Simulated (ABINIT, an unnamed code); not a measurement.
# Excitons of KF (Carobbiite): kernels and approximations, part 2 of 3

Aim: follow the lowest exciton of KF (Carobbiite) as the mesh is refined.

ABINIT 10.8.3.22 (patched build) and the unnamed code; LDA and many-body steps on it, plane waves. Known limits of the many-body steps: not at the basis limit; coarse k mesh; bindings not settled in the k mesh.

So far. Step 5 (Excitons): The lowest state lies at 8.172 eV, 1.788 eV under the direct gap. Step 6 (Triplet (no exchange term)): The lowest triplet lies at 8.159 eV; without spin-orbit coupling triplets are dark, so no spectrum is read.

## (7) Beyond Tamm-Dancoff

Level of this step: Bethe-Salpeter equation on LDA with a scissors shift, plane waves, norm-conserving pseudopotentials (ABINIT).

run.abi

```
acell 3*1.0 Angstrom
rprim 
  0.000000000000 2.671850000000 2.671850000000
  2.671850000000 0.000000000000 2.671850000000
  2.671850000000 2.671850000000 0.000000000000
ntypat 2
znucl 19 9
natom 2
typat 1 2
xred 
  0.000000000000 0.000000000000 0.000000000000
  0.500000000000 0.500000000000 0.500000000000
pp_dirpath "pseudos"
pseudos "K.upf, F.upf"
ecut 36
ngkpt 4 4 4
nshiftk 1
shiftk 0 0 0
kptopt 1
chksymbreak 0
istwfk *1
occopt 1
irdwfk 1
optdriver 99
bs_calctype 1
mbpt_sciss 4.138 eV
bs_loband 6
nband 10
bs_exchange_term 1
bs_coulomb_term 11
bs_coupling 1
bs_algorithm 1
bs_freq_mesh 0 14 0.1 eV
zcut 0.15 eV
ecuteps 3.6
ecutwfn 18
inclvkb 2
irdscr 1
indata_prefix "in"
outdata_prefix "out"
tmpdata_prefix "tmp"
```

Run with:

```console
$ abinit run.abi > log
```

Numbers of over 12 decimals in the logs are rounded to 6 here.

Output:

```text
.Version 10.8.3.22 of ABINIT. v10.8.2 released Aug 2026.

 Symmetries : space group Fm -3 m (#225); Bravais cF (face-center cubic)
[... echo of the input left out ...]
== DATASET  1 ==================================================================
-   mpi_nproc: 1, omp_nthreads: -1 (-1 if OMP is not activated)

--- !DatasetInfo
iteration_state: {dtset: 1, }
dimensions: {natom: 2, nkpt: 8, mband: 10, nsppol: 1, nspinor: 1, nspden: 1, mpw: 960, }
cutoff_energies: {ecut:  18.0, pawecutdg:  -1.0, }
electrons: {nelect:   1.60000000E+01, charge:   0.00000000E+00, occopt:   1.00000000E+00, tsmear:   1.00000000E-02, }

 Exciton: Calculation of dielectric properties by solving the Bethe-Salpeter equation
 in frequency domain and reciprocal space on a transitions basis set.
 Based on a program developed by L. Reining, V. Olevano, F. Sottile,
 S. Albrecht, and G. Onida. Incorporated in ABINIT by M. Giantomassi.

.Using double precision arithmetic ; gwpc =  8

[... cell and pseudopotentials left out ...]
--------------------------------------------------------------------------------

 ==== K-mesh for the wavefunctions ====
 Number of points in the irreducible wedge :     8
[... list of points left out ...]
 Together with 48 symmetry operations and time-reversal symmetry
 yields    64 points in the full Brillouin Zone.

 ==== Q-mesh for the screening function ====
 Number of points in the irreducible wedge :     8
[... list of points left out ...]
 Together with 48 symmetry operations and time-reversal symmetry
 yields    64 points in the full Brillouin Zone.

 vcoul_init : cutoff-mode = AUXILIARY_FUNCTION
 q-points for optical limit:   1
     1)      0.000010    0.000020    0.000030
 setmesh: FFT mesh size selected  =    20x   20x   20
[...]
q = (  0.000000  0.000000  0.927898) [r.l.u.]
 q = (  0.000000  0.803584  0.803584) [r.l.u.]
 q = (  0.803584  0.000000  0.803584) [r.l.u.]
 q = (  0.803584  0.803584  0.000000) [r.l.u.]
 Number of electrons calculated from density =   15.9806; Expected =   16.0000
 average of density, n =  0.062077
 r_s =    1.5667
 omega_plasma =   24.0337 [eV]

. Writing resonant excitonic Hamiltonian on file out_BSR; file size=   0.00 [Gb].
. Writing coupling excitonic Hamiltonian on file out_BSC; file size=   0.00 [Gb].
. Direct diagonalization of the full excitonic Hamiltonian, Matrix size= 768
. Using LAPACK sequential version to solve FHv = ev with H positive definite.
 First excitonic eigenvalue:    8.19 [eV].
 Last  excitonic eigenvalue:   13.94 [eV].

 GW  direct gap       9.96  0.00 [eV]
 EXC direct gap       8.19  0.00 [eV]
 EXC binding energy   1.77  0.00 [eV]

 Excitonic eigenvalues up to the GW energy gap [eV]
385 (  8.19  0.00)
386 (  8.20  0.00)
387 (  8.20  0.00)
[...]
397 (  9.95  0.00)
398 (  9.95  0.00)

 Macroscopic dielectric function:
 omega [eV] <KS_RPA_nlf>  <GW_RPA_nlf>  <BSE>
   0.0000   1.3528   0.0000   1.2383   0.0000   1.3060  -0.0000
   0.1000   1.3529   0.0001   1.2383   0.0000   1.3061   0.0001
   0.2000   1.3530   0.0003   1.2383   0.0001   1.3062   0.0002
[...]
0.8000   1.3560   0.0012   1.2392   0.0004   1.3081   0.0008
   0.9000   1.3569   0.0014   1.2394   0.0004   1.3087   0.0009

 Writing KS-RPA macroscopic dielectric function without local fields to file: out_RPA_NLF_MDF
 Writing GW-RPA macroscopic dielectric function without local fields to file: out_GW_NLF_MDF
 Writing EXC Macroscopic dielectric function to file: out_EXC_MDF

== END DATASET(S) ==============================================================
================================================================================

 -outvars: echo values of variables after computation  --------
           etotal      0.0000000000E+00
            nband          10
             nkpt           8
          spgroup         225
 [... the other variables as echoed above ...]

 Calculation completed.
```

On 1 MPI rank of Intel Xeon 6975P-C (Granite Rapids), shared host.

This step gave:

```yaml
direct_gap_of_the_transition_levels: 9.96 eV
transitions_in_the_window: 384
lowest_state: 8.19 eV
binding_of_the_lowest_state_below_the_direct_gap: 1.770 eV
coulomb_term_of_one_mesh_cell: 1.559 eV
```

The binding is 1.1 times the screened Coulomb term of one mesh cell (1.56 eV), so it is not shown settled.

The lowest state lies at 8.190 eV, 1.770 eV under the direct gap.

The ε₂ has structure finer than the step of the table below, so its rows give means over 1 eV, whole bins alone (the curve runs from 0 to 13.9 eV). Peaks (eV: height): BSE 8.2: 2.53, 9.4: 2.34, 10.4: 1.07, 11.2: 1.29, 12.4: 1.01; no electron-hole interaction 10.0: 0.501, 11.8: 2.09, 13.1: 1.84; Kohn-Sham, no shift 5.8: 0.523, 7.7: 2.05, 9.0: 1.88, 9.9: 2.59.

Mean over the three Cartesian directions of q; broadening 0.15 eV; transition window only. Limits: finite bands, cutoff and mesh; coarse k mesh; exciton not shown settled in the k mesh. The ε₂ by photon energy; means over each step:

| photon energy (eV) | BSE | no electron-hole interaction | Kohn-Sham, no shift |
| --- | --- | --- | --- |
| 1 | 0.00100 | 4.4e-4 | 0.00156 |
| 2 | 0.00217 | 9.2e-4 | 0.00346 |
| 3 | 0.00371 | 0.00150 | 0.00633 |
| 4 | 0.00606 | 0.00220 | 0.0121 |
| 5 | 0.0103 | 0.00316 | 0.0405 |
| 6 | 0.0201 | 0.00460 | 0.225 |
| 7 | 0.0618 | 0.00699 | 0.354 |
| 8 | 0.960 | 0.0119 | 0.999 |
| 9 | 0.873 | 0.0313 | 1.13 |
| 10 | 0.607 | 0.226 | 1.62 |
| 11 | 0.882 | 0.207 | 0.297 |
| 12 | 0.800 | 1.11 | 0.0404 |
| 13 | 0.447 | 1.04 | 0.0178 |

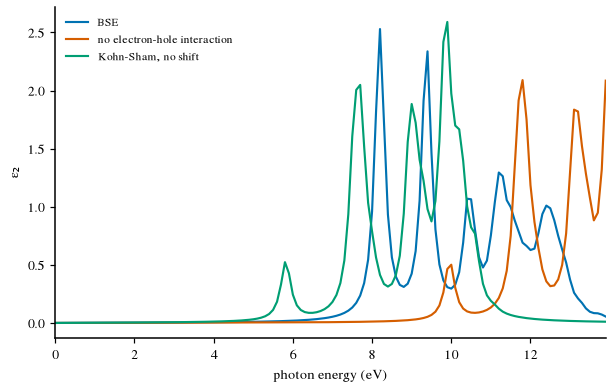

ε₂, plotted against photon energy.

## (8) RPA with local fields (no direct term)

run.abi: that of step 7 with these lines changed.

```diff
@@ -27,8 +27,8 @@
 bs_loband 6
-nband 10
+nband 12
 bs_exchange_term 1
-bs_coulomb_term 11
-bs_coupling 1
-bs_algorithm 1
-bs_freq_mesh 0 14 0.1 eV
+bs_coulomb_term 0
+bs_coupling 0
+bs_algorithm 2
+bs_freq_mesh 0 16 0.1 eV
 zcut 0.15 eV
@@ -38,2 +38,4 @@
 irdscr 1
+bs_haydock_niter 300
+bs_haydock_tol -0.02 0
 indata_prefix "in"
```

Run with:

```console
$ abinit run.abi > log
```

Output:

```text
.Version 10.8.3.22 of ABINIT. v10.8.2 released Aug 2026.

 Symmetries : space group Fm -3 m (#225); Bravais cF (face-center cubic)
[... echo of the input left out ...]
== DATASET  1 ==================================================================
-   mpi_nproc: 1, omp_nthreads: -1 (-1 if OMP is not activated)

--- !DatasetInfo
iteration_state: {dtset: 1, }
dimensions: {natom: 2, nkpt: 8, mband: 12, nsppol: 1, nspinor: 1, nspden: 1, mpw: 960, }
cutoff_energies: {ecut:  18.0, pawecutdg:  -1.0, }
[...]
0.1000   1.4602   0.0002   1.3180   0.0001   1.3141   0.0001
   0.2000   1.4604   0.0003   1.3181   0.0001   1.3141   0.0001
[...]
0.8000   1.4638   0.0014   1.3191   0.0004   1.3152   0.0004
   0.9000   1.4648   0.0016   1.3194   0.0005   1.3155   0.0005

== END DATASET(S) ==============================================================
================================================================================

 -outvars: echo values of variables after computation  --------
           etotal      0.0000000000E+00
            nband          12
             nkpt           8
          spgroup         225
 [... the other variables as echoed above ...]

 Calculation completed.
```

Numbers from this step:

```yaml
direct_gap_of_the_transition_levels: 9.96 eV
transitions_in_the_window: 768
```

The ε₂ has structure finer than the step of the table below, so its rows give means over 1 eV, whole bins alone (the curve runs from 0 to 15.9 eV). Peaks (eV: height): BSE 10.0: 0.478, 11.8: 1.90, 13.2: 1.58, 14.0: 2.52; no electron-hole interaction 10.0: 0.504, 11.8: 2.09, 13.1: 1.85, 14.0: 2.72; Kohn-Sham, no shift 5.8: 0.525, 7.7: 2.05, 9.0: 1.90, 9.9: 2.62, 11.7: 1.57.

Mean over the three Cartesian directions of q; broadening 0.15 eV; transition window only. Limits: finite bands, cutoff and mesh; coarse k mesh. ε₂ against photon energy; means over each step:

| photon energy (eV) | BSE | no electron-hole interaction | Kohn-Sham, no shift |
| --- | --- | --- | --- |
| 1 | 5.2e-4 | 5.5e-4 | 0.00181 |
| 2 | 0.00108 | 0.00112 | 0.00396 |
| 3 | 0.00173 | 0.00179 | 0.00711 |
| 4 | 0.00253 | 0.00262 | 0.0133 |
| 5 | 0.00358 | 0.00374 | 0.0422 |
| 6 | 0.00512 | 0.00535 | 0.227 |
| 7 | 0.00758 | 0.00798 | 0.358 |
| 8 | 0.0125 | 0.0132 | 1.01 |
| 9 | 0.0309 | 0.0331 | 1.14 |
| 10 | 0.214 | 0.228 | 1.67 |
| 11 | 0.177 | 0.210 | 0.765 |
| 12 | 1.03 | 1.12 | 0.929 |
| 13 | 0.917 | 1.05 | 0.431 |
| 14 | 1.64 | 1.66 | 0.130 |
| 15 | 0.843 | 0.780 | 0.0216 |

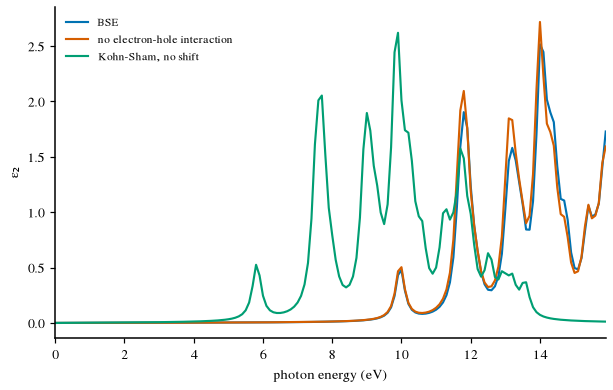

ε₂ against photon energy.

## (9) Dielectric constant by perturbation theory

This step: unnamed code; DFT, LDA, linear response to an electric field, plane waves, PAW.

The response to a uniform field gives ε∞, a yardstick for the screening that GW builds on its mesh.

input.yaml

```yaml
crystal:
  lattice:
    - [0.0, 2.67185, 2.67185]
    - [2.67185, 0.0, 2.67185]
    - [2.67185, 2.67185, 0.0]
  atoms:
    - { symbol: K, position: [0.0, 0.0, 0.0] }
    - { symbol: F, position: [0.5, 0.5, 0.5] }
kpoints:
  mp_grid: { grid: [8, 8, 8] }
hamiltonian:
  xc: lda
scf:
  occupations: { method: fixed }
dielectric: {}
```

Run with:

```console
$ dft run input.yaml --threads 1 --pin off --max-ram 1382MiB --backend cpu --events-out ev --progress --plain --runs-dir out
```

Output:

```text
Engine: dft, x86_64-unknown-linux-gnu
Pseudopotentials: kind: paw
Pseudopotential: K, paw, valence charge 9, recommended cutoff 420 eV (normal), K.paw
Pseudopotential: F, paw, valence charge 7, recommended cutoff 420 eV (normal), F.paw
Functional definition: SPW92
  exchange = slater_x
  correlation = pw_c
Crystal: 2 atoms, lattice volume = 38.148 Å³
[...]
Born effective charges Z* (e; rows j = field, columns β = displacement):
    site 0:
         1.13599    0.00000   -0.00000
         0.00000    1.13599    0.00000
         0.00000   -0.00000    1.13599
    site 1:
        -1.13599   -0.00000    0.00000
         0.00000   -1.13599   -0.00000
         0.00000    0.00000   -1.13599
  Z* charge neutrality: 1.994e-6 e pre-enforcement
  k-mesh period / interband length: 30.2 Å / 0.88 Å = 34.30 at k = (0.0000, 0.0000, 0.0000), direct gap 5.808 eV — 14 or more, which is no proof of convergence
[key lines of the parts left out:]
SCF converged after 8 iterations
Free energy (F): -2292.733482 eV
Fermi energy:    1.008096 eV
```

The job ended after 4 s (1 thread; peak memory 0.36 GiB).

The field response gives a mean ε∞ of 2.02, which the model screening below takes as its input.

## (10) Model screening

This step: ABINIT 10.8.3.22 (patched build); Bethe-Salpeter equation on LDA with a scissors shift, plane waves, norm-conserving pseudopotentials.

run.abi: that of step 8 with these lines changed.

```diff
@@ -29,3 +29,3 @@
 bs_exchange_term 1
-bs_coulomb_term 0
+bs_coulomb_term 21
 bs_coupling 0
@@ -37,3 +37,4 @@
 inclvkb 2
-irdscr 1
+mdf_epsinf 2.02
+irdden 1
 bs_haydock_niter 300
```

Run with:

```console
$ abinit run.abi > log
```

Output:

```text
.Version 10.8.3.22 of ABINIT. v10.8.2 released Aug 2026.

 Symmetries : space group Fm -3 m (#225); Bravais cF (face-center cubic)
[... echo of the input left out ...]
== DATASET  1 ==================================================================
-   mpi_nproc: 1, omp_nthreads: -1 (-1 if OMP is not activated)

--- !DatasetInfo
iteration_state: {dtset: 1, }
dimensions: {natom: 2, nkpt: 8, mband: 12, nsppol: 1, nspinor: 1, nspden: 1, mpw: 960, }
cutoff_energies: {ecut:  18.0, pawecutdg:  -1.0, }
[...]
0.1000   1.4602   0.0002   1.3180   0.0001   1.4067   0.0001
   0.2000   1.4604   0.0003   1.3181   0.0001   1.4068   0.0002
[...]
0.8000   1.4638   0.0014   1.3191   0.0004   1.4092   0.0010
   0.9000   1.4648   0.0016   1.3194   0.0005   1.4099   0.0011

== END DATASET(S) ==============================================================
================================================================================

 -outvars: echo values of variables after computation  --------
           etotal      0.0000000000E+00
            nband          12
             nkpt           8
          spgroup         225
 [... the other variables as echoed above ...]

 Calculation completed.
```

This step gave:

```yaml
direct_gap_of_the_transition_levels: 9.96 eV
transitions_in_the_window: 768
coulomb_term_of_one_mesh_cell: 1.500 eV
```

The ε₂ has structure finer than the step of the table below, so its rows give means over 1 eV, whole bins alone (the curve runs from 0 to 15.9 eV). Peaks (eV: height): BSE 8.2: 2.61, 9.4: 2.74, 10.5: 1.24, 11.3: 1.70, 12.4: 1.19, 13.9: 0.887; no electron-hole interaction 10.0: 0.504, 11.8: 2.09, 13.1: 1.85, 14.0: 2.72; Kohn-Sham, no shift 5.8: 0.525, 7.7: 2.05, 9.0: 1.90, 9.9: 2.62, 11.7: 1.57.

Mean over the three Cartesian directions of q; broadening 0.15 eV; transition window only. Limits: finite bands, cutoff and mesh; coarse k mesh; exciton not shown settled in the k mesh. Table of ε₂ by photon energy; means over each step:

| photon energy (eV) | BSE | no electron-hole interaction | Kohn-Sham, no shift |
| --- | --- | --- | --- |
| 1 | 0.00121 | 5.5e-4 | 0.00181 |
| 2 | 0.00261 | 0.00112 | 0.00396 |
| 3 | 0.00443 | 0.00179 | 0.00711 |
| 4 | 0.00714 | 0.00262 | 0.0133 |
| 5 | 0.0119 | 0.00374 | 0.0422 |
| 6 | 0.0227 | 0.00535 | 0.227 |
| 7 | 0.0654 | 0.00798 | 0.358 |
| 8 | 1.05 | 0.0132 | 1.01 |
| 9 | 0.983 | 0.0331 | 1.14 |
| 10 | 0.653 | 0.228 | 1.67 |
| 11 | 1.09 | 0.210 | 0.765 |
| 12 | 0.971 | 1.12 | 0.929 |
| 13 | 0.612 | 1.05 | 0.431 |
| 14 | 0.637 | 1.66 | 0.130 |
| 15 | 0.346 | 0.780 | 0.0216 |

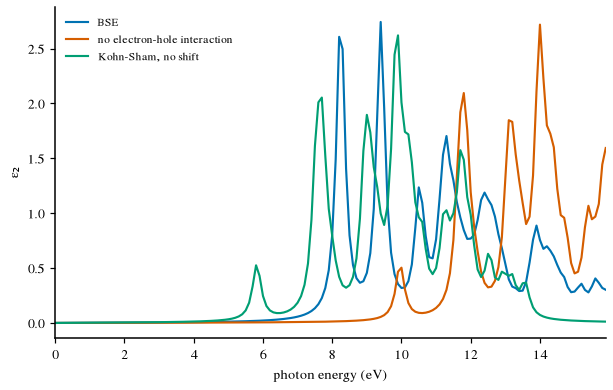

ε₂ against photon energy.

## (11) Empty states on the mesh, 6×6×6 mesh, 22 bands

This step: DFT, LDA, plane waves, norm-conserving pseudopotentials.

run.abi

```
acell 3*1.0 Angstrom
rprim 
  0.000000000000 2.671850000000 2.671850000000
  2.671850000000 0.000000000000 2.671850000000
  2.671850000000 2.671850000000 0.000000000000
ntypat 2
znucl 19 9
natom 2
typat 1 2
xred 
  0.000000000000 0.000000000000 0.000000000000
  0.500000000000 0.500000000000 0.500000000000
pp_dirpath "pseudos"
pseudos "K.upf, F.upf"
ecut 36
ngkpt 6 6 6
nshiftk 1
shiftk 0.11 0.21 0.31
kptopt 3
chksymbreak 0
iscf -2
irdden 1
istwfk *1
nband 22
nbdbuf 4
tolwfr 1e-09
nstep 60
prtvol 0
indata_prefix "in"
outdata_prefix "out"
tmpdata_prefix "tmp"
```

Run with:

```console
$ abinit run.abi > log
```

Output:

```text
.Version 10.8.3.22 of ABINIT. v10.8.2 released Aug 2026.

 Symmetries : space group Fm -3 m (#225); Bravais cF (face-center cubic)
[... echo of the input left out ...]
== DATASET  1 ==================================================================
-   mpi_nproc: 1, omp_nthreads: -1 (-1 if OMP is not activated)

--- !DatasetInfo
iteration_state: {dtset: 1, }
dimensions: {natom: 2, nkpt: 216, mband: 22, nsppol: 1, nspinor: 1, nspden: 1, mpw: 2695, }
cutoff_energies: {ecut:  36.0, pawecutdg:  -1.0, }
[...]
-0.95401   -0.67963   -0.34534   -0.34531   -0.34518   -0.01220   -0.01147   -0.01130
   0.20483    0.37422    0.37732    0.37772    0.43913    0.43925    0.59342    0.86027
   0.86170    0.86997    0.87459    0.87532    0.87645    0.94536
 prteigrs : prtvol=0 or 1, do not print more k-points.

== END DATASET(S) ==============================================================
================================================================================

 -outvars: echo values of variables after computation  --------
            nband          22
             nkpt         216
          spgroup         225
 [... the other variables as echoed above ...]

 Calculation completed.
```

Numbers from this step:

```
gap                                                           : 5.881 eV
k of the valence top                                          : 0.0183, 0.035, 0.0517
k of the conduction bottom                                    : 0.0183, 0.035, 0.0517
least direct gap                                              : 5.881 eV
k points computed                                             : 216
lowest point of the top converged band, above the valence top : 20.08 eV
```

On this mesh the gap is 5.881 eV.

## (12) Denser, shifted k mesh (6×6×6)

This step: Bethe-Salpeter equation on LDA with a scissors shift, plane waves, norm-conserving pseudopotentials.

run.abi: that of step 11 with these lines changed.

```diff
@@ -20,10 +20,23 @@
 chksymbreak 0
-iscf -2
+istwfk *1
+occopt 1
+irdwfk 1
+optdriver 99
+bs_calctype 1
+mbpt_sciss 4.138 eV
+bs_loband 6
+nband 12
+bs_exchange_term 1
+bs_coulomb_term 21
+bs_coupling 0
+bs_algorithm 2
+bs_freq_mesh 0 16 0.1 eV
+zcut 0.15 eV
+ecuteps 3
+ecutwfn 18
+inclvkb 2
+mdf_epsinf 2.02
 irdden 1
-istwfk *1
-nband 22
-nbdbuf 4
-tolwfr 1e-09
-nstep 60
-prtvol 0
+bs_haydock_niter 300
+bs_haydock_tol -0.02 0
 indata_prefix "in"
```

Run with:

```console
$ abinit run.abi > log
```

Output:

```text
.Version 10.8.3.22 of ABINIT. v10.8.2 released Aug 2026.

 Symmetries : space group Fm -3 m (#225); Bravais cF (face-center cubic)
[... echo of the input left out ...]
== DATASET  1 ==================================================================
-   mpi_nproc: 1, omp_nthreads: -1 (-1 if OMP is not activated)

--- !DatasetInfo
iteration_state: {dtset: 1, }
dimensions: {natom: 2, nkpt: 216, mband: 12, nsppol: 1, nspinor: 1, nspden: 1, mpw: 949, }
cutoff_energies: {ecut:  18.0, pawecutdg:  -1.0, }
[...]
0.1000   1.4591   0.0002   1.3176   0.0001   1.4256   0.0001
   0.2000   1.4593   0.0003   1.3177   0.0001   1.4258   0.0003
[...]
0.8000   1.4627   0.0014   1.3187   0.0004   1.4285   0.0011
   0.9000   1.4637   0.0016   1.3190   0.0005   1.4292   0.0012

== END DATASET(S) ==============================================================
================================================================================

 -outvars: echo values of variables after computation  --------
           etotal      0.0000000000E+00
            nband          12
             nkpt         216
          spgroup         225
 [... the other variables as echoed above ...]

 Calculation completed.
```

This step gave:

```yaml
direct_gap_of_the_transition_levels: 10.02 eV
transitions_in_the_window: 2592
coulomb_term_of_one_mesh_cell: 1.000 eV
```

## (13) Empty states on the mesh, 8×8×8 mesh, 22 bands

This step: DFT, LDA, plane waves, norm-conserving pseudopotentials.

run.abi

```
acell 3*1.0 Angstrom
rprim 
  0.000000000000 2.671850000000 2.671850000000
  2.671850000000 0.000000000000 2.671850000000
  2.671850000000 2.671850000000 0.000000000000
ntypat 2
znucl 19 9
natom 2
typat 1 2
xred 
  0.000000000000 0.000000000000 0.000000000000
  0.500000000000 0.500000000000 0.500000000000
pp_dirpath "pseudos"
pseudos "K.upf, F.upf"
ecut 36
ngkpt 8 8 8
nshiftk 1
shiftk 0.11 0.21 0.31
kptopt 3
chksymbreak 0
iscf -2
irdden 1
istwfk *1
nband 22
nbdbuf 4
tolwfr 1e-09
nstep 60
prtvol 0
indata_prefix "in"
outdata_prefix "out"
tmpdata_prefix "tmp"
```

Run with:

```console
$ abinit run.abi > log
```

Output:

```text
.Version 10.8.3.22 of ABINIT. v10.8.2 released Aug 2026.

 Symmetries : space group Fm -3 m (#225); Bravais cF (face-center cubic)
[... echo of the input left out ...]
== DATASET  1 ==================================================================
-   mpi_nproc: 1, omp_nthreads: -1 (-1 if OMP is not activated)

--- !DatasetInfo
iteration_state: {dtset: 1, }
dimensions: {natom: 2, nkpt: 512, mband: 22, nsppol: 1, nspinor: 1, nspden: 1, mpw: 2693, }
cutoff_energies: {ecut:  36.0, pawecutdg:  -1.0, }
[...]
-0.95404   -0.67961   -0.34527   -0.34525   -0.34518   -0.01178   -0.01136   -0.01127
   0.20391    0.37510    0.37686    0.37708    0.43887    0.43894    0.59170    0.86432
   0.86516    0.86999    0.87508    0.87550    0.87619    0.95151
 prteigrs : prtvol=0 or 1, do not print more k-points.

== END DATASET(S) ==============================================================
================================================================================

 -outvars: echo values of variables after computation  --------
            nband          22
             nkpt         512
          spgroup         225
 [... the other variables as echoed above ...]

 Calculation completed.
```

Hardware: 1 MPI rank.

Numbers from this step:

- gap: 5.855 eV
- k of the valence top: 0.0138, 0.0263, 0.0388
- k of the conduction bottom: 0.0138, 0.0263, 0.0388
- least direct gap: 5.855 eV
- k points computed: 512
- lowest point of the top converged band, above the valence top: 19.85 eV

On this mesh the gap is 5.855 eV.

[end of part 2 of 3]

[Paths, hosts, dates, memory and timing lines, banners, echoed tables and standing remarks are left out of the program output.]

[Logs are printed without paths, hosts, clocks, repeated set-up lines and the standing remarks that a program may print on its own settings, such as how far it seeks lower states.]

[Runs of the session that timed out or met a known fault of the program may be left out.]

[Hosts, paths, dates, database ids (printed as entryN), source tags and the programs' standing remarks are cut or masked in the printed files.]

[G0W0 gaps are taken among the corrected bands and points alone; a level outside them can change the order at an edge.]

[Where the unnamed code stands beside ABINIT at settings called matched, ABINIT's density can come from a denser mesh and the files from another edition; pairs whose starting gaps differed by over 0.03 eV were left out, so agreement reads better than it is.]
